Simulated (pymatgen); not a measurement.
# X-ray powder lines of EuFe₂P₂

EuFe₂P₂ is tetragonal, space group I4/mmm (No. 139). The X-ray powder pattern was calculated from the crystal structure from 0° to 90° for Fe Kα radiation (1.9373 Å) (kinematic theory, neutral, spherical atoms, B factors of 0.3 to 0.5 Å²). Lines under 0.5 % of the strongest are left out. Each line is drawn as a peak 0.27° wide.

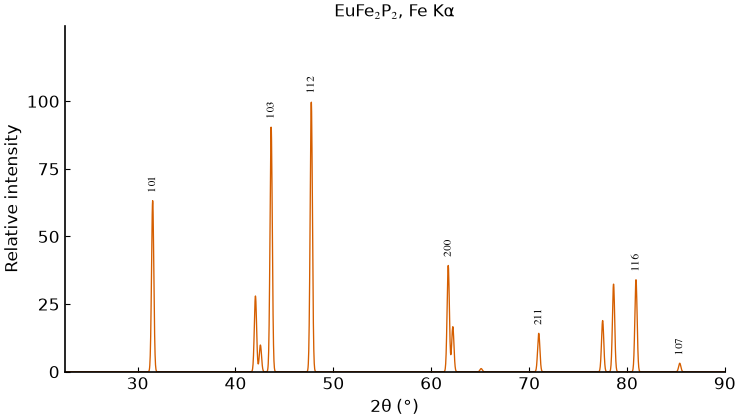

**What d belongs to the highest line, at 2θ = 47.74°?** d = λ / (2 sin θ) = 1.9373 / (2 × sin 23.870°) = 2.394 Å; the planes are (112).

**Where would the line at 42.04° stand with Mo Kα radiation (0.71073 Å)?** The spacing stays at 2.701 Å, so sin θ = 0.71073 / (2 × 2.701) = 0.1316 and 2θ = 15.1°.

**(200) stands at 61.74° and (004) at 42.04°. What are a and c of this tetragonal cell?** (200) gives a = d√(h² + k²) = 1.888 × 2.000 = 3.78 Å; (004) gives c = 4d = 4 × 2.701 = 10.80 Å.

Cost of the run (pymatgen, X-ray powder pattern, EuFe2P2): 1.5 s of wall time on 1 thread of Arm Neoverse V1, shared host.
